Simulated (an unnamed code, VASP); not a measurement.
# NaCl in two plane-wave programs, part 2 of 2

One calculation is typed for both programs; each brings its own data sets and cutoff. How far apart do they land?  The cell comes out of the VASP series on this material, whose earlier steps may have relaxed, scaled or displaced it; both programs get it as it stands.

VASP 6.6.1 and the unnamed code.

So far: Set-up; the unnamed code: band structure, HSE06; VASP: band structure, HSE06.

**3. VASP: band structure, HSE06 (continued)**

Level of this step: HSE06; plane waves and PAW (Na_pv, Cl) (VASP).

Numbers of over 12 decimals in the logs are rounded to 6 here.

Parts of OUTCAR (step 3):

```text
ion  position               nearest neighbor table
   1  0.000  0.000  0.000-
   2  0.500  0.500  0.500-

  LATTYP: Found a simple cubic cell.
 ALAT       =     3.5021900000

 Subroutine GETGRP returns: Found 48 space group operations
 (whereof 48 operations were pure point group operations)

The static configuration has the point symmetry O_h .

 Found     10 irreducible k-points:

   k-points           NKPTS =     10   k-points in BZ     NKDIM =     64   number of bands    NBANDS=     13

   dimension x,y,z NGX =    24 NGY =   24 NGZ =   24
   dimension x,y,z NGXF=    48 NGYF=   48 NGZF=   48

   ENCUT  =  400.0 eV  29.40 Ry    5.42 a.u.   5.71  5.71  5.71*2*pi/ulx,y,z

   NELECT =      14.0000    total number of electrons

 k-points in reciprocal lattice and weights: Automatic mesh
   0.00000000  0.00000000  0.00000000       0.016
   0.25000000  0.00000000  0.00000000       0.094
   0.50000000  0.00000000  0.00000000       0.047
   0.25000000  0.25000000  0.00000000       0.188
   0.50000000  0.25000000  0.00000000       0.188
   0.50000000  0.50000000  0.00000000       0.047
   0.25000000  0.25000000  0.25000000       0.125
   0.50000000  0.25000000  0.25000000       0.188
   0.50000000  0.50000000  0.25000000       0.094
   0.50000000  0.50000000  0.50000000       0.016

  exchange ACFDT corr.  =         0.00000000  see jH, gK, PRB 81, 115126

 average (electrostatic) potential at core
       1 -41.2864       2 -89.0499

 E-fermi :  -0.3840

 k-point     1 :       0.0000    0.0000    0.0000
  band No.  band energies     occupation
    ...
      3     -24.7432      2.00000
      4     -15.1397      2.00000
      5      -1.0398      2.00000
      6      -1.0398      2.00000
      7      -1.0398      2.00000
      8       4.7989      0.00000
      9       9.4361      0.00000
     10       9.4361      0.00000
     11      16.9111      0.00000
     12      16.9111      0.00000
    ...

 k-point     2 :       0.2500    0.0000    0.0000
  band No.  band energies     occupation
    ...
      3     -24.7418      2.00000
      4     -14.9549      2.00000
      5      -2.5293      2.00000
      6      -0.9157      2.00000
      7      -0.9157      2.00000
      8       6.1834      0.00000
      9      10.1363      0.00000
     10      10.3348      0.00000
     11      14.1524      0.00000
     12      14.1524      0.00000
    ...

 k-point     3 :       0.5000    0.0000    0.0000
  band No.  band energies     occupation
    ...
      3     -24.7401      2.00000
      4     -14.7553      2.00000
      5      -3.6460      2.00000
      6      -0.7851      2.00000
      7      -0.7851      2.00000
      8       7.7887      0.00000
      9       9.6030      0.00000
     10      11.4731      0.00000
     11      12.8992      0.00000
     12      12.8992      0.00000
    ...

  Total       -0.1487866     -0.1487866     -0.1487866     -0.0000000      0.0000000     -0.0000000
  in kB       -5.5495181     -5.5495181     -5.5495181     -0.0000000      0.0000000     -0.0000000
  external PRESSURE =      -5.5495181 kB  Pullay stress =       0.0000000 kB

  energy-cutoff  :      400.00
  volume of cell :       42.96
      direct lattice vectors                 reciprocal lattice vectors
     3.502190000  0.000000000  0.000000000     0.285535622  0.000000000  0.000000000
     0.000000000  3.502190000  0.000000000     0.000000000  0.285535622  0.000000000
     0.000000000  0.000000000  3.502190000     0.000000000  0.000000000  0.285535622

 POSITION                                       TOTAL-FORCE (eV/Angst)
 -----------------------------------------------------------------------------------
      0.00000      0.00000      0.00000         0.000000      0.000000      0.000000
      1.75110      1.75110      1.75110         0.000000      0.000000      0.000000
 -----------------------------------------------------------------------------------
    total drift:                               -0.000001     -0.000001     -0.000001

  FREE ENERGIE OF THE ION-ELECTRON SYSTEM (eV)
  ---------------------------------------------------
  free  energy   TOTEN  =        -7.5669041559 eV

  energy  without entropy=       -7.5669041559  energy(sigma->0) =       -7.56690416

 total charge
# of ion       s       p       d       tot
------------------------------------------
    1        0.030   5.975   0.000   6.005
    2        1.585   3.585   0.000   5.170
--------------------------------------------------
tot          1.615   9.560   0.000  11.174

[... 3 further parts left out ...]
```

The run ends at a pressure of -0.55 GPa.

**4. Differences**

Known differences besides the PAW data sets themselves: exact exchange at q = 0 is treated differently, which shows on coarse meshes; VASP keeps PBE cores, the unnamed code makes them for the functional; the data sets hold 16 valence electrons in the unnamed code (default PAW (the set named soft_2) files) and 14 in VASP; the cutoff is 420 eV in the unnamed code and 400 eV in VASP; VASP takes a coarser grid for exact exchange (PRECFOCK = Fast). Total energies have different zeros and are not compared.

Both answers:

| quantity | unnamed code | VASP | difference |
| --- | --- | --- | --- |
| pressure (GPa) | -0.36 | -0.55 | +0.19 |
| gap over the path points (eV) | 5.318 | 5.307 | +0.011 |

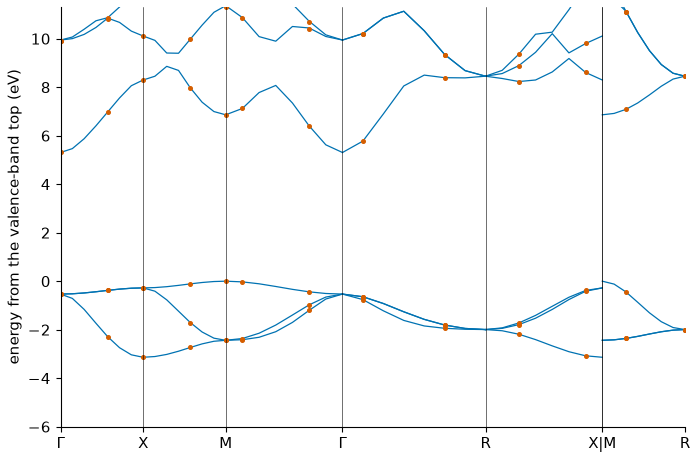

Bands from VASP (lines) and levels from the unnamed code (dots). Dots without a line are higher empty bands that the VASP plot leaves out.

Levels at points of the path, from each program's valence-band top (eV; 3 filled, then empty):

| k (reciprocal lattice) | unnamed code | VASP |
| --- | --- | --- |
| 0.000 0.000 0.000 | -0.53 -0.53 -0.53 5.32 9.91 9.91 | -0.53 -0.53 -0.53 5.31 9.94 9.94 |
| 0.000 0.286 0.000 | -2.29 -0.38 -0.38 6.99 10.80 10.85 | -2.29 -0.38 -0.38 6.98 10.85 10.87 |
| 0.000 0.500 0.000 | -3.14 -0.28 -0.28 8.30 10.13 11.91 | -3.14 -0.28 -0.28 8.30 10.11 11.98 |
| 0.286 0.500 0.000 | -2.73 -1.71 -0.11 7.97 9.97 12.38 | -2.73 -1.71 -0.11 7.97 9.98 12.38 |
| 0.500 0.500 0.000 | -2.44 -2.44 0.00 6.87 11.32 12.60 | -2.44 -2.44 0.00 6.86 11.36 12.59 |
| 0.429 0.429 0.000 | -2.41 -2.36 -0.03 7.13 10.85 12.55 | -2.41 -2.36 -0.03 7.12 10.87 12.55 |
| 0.143 0.143 0.000 | -1.20 -0.98 -0.44 6.42 10.40 10.69 | -1.21 -0.98 -0.44 6.41 10.44 10.72 |
| 0.071 0.071 0.071 | -0.76 -0.64 -0.64 5.79 10.17 10.17 | -0.76 -0.64 -0.64 5.78 10.21 10.21 |
| 0.357 0.357 0.357 | -1.94 -1.81 -1.81 8.39 9.33 9.33 | -1.94 -1.81 -1.81 8.39 9.35 9.35 |
| 0.357 0.500 0.357 | -2.19 -1.79 -1.72 8.23 8.88 9.35 | -2.19 -1.79 -1.72 8.23 8.89 9.36 |

Among the levels compared (up to four filled and three empty ones at each point), filled levels agree within 2 meV and empty ones within 73 meV.

**5. What came out**

```json
{
 "difference in gap over the path points (band structure, HSE06)": "0.011 eV"
}
```

What this shows: The difference in gap over the path points is 0.011 eV (band structure, HSE06), within the 0.08 eV picked in this series as the mark of a large difference. Differences of this kind measure data sets and numerical settings, not the functional's error against experiment.

Run times and hardware (SCF and bands, HSE06, NaCl, 2 atoms, k-mesh 4×4×4), on shared hosts:

| program | cutoff | hardware | wall time |
| --- | --- | --- | --- |
| VASP | 400 eV | 4 MPI ranks of AMD EPYC 9R14 (Zen 4) | not given |
| unnamed code | 420 eV | 4 threads of Arm Neoverse V1 | 11 s |

[Lines on the potential files, build, host, timing and source positions are cut from VASP's logs without a mark.]

[Logs are printed without paths, hosts, clocks, repeated set-up lines and the standing remarks that a program may print on its own settings, such as how far it seeks lower states.]

[Hosts, paths, dates, database ids (printed as entryN), source tags and the programs' standing remarks are cut or masked in the printed files.]
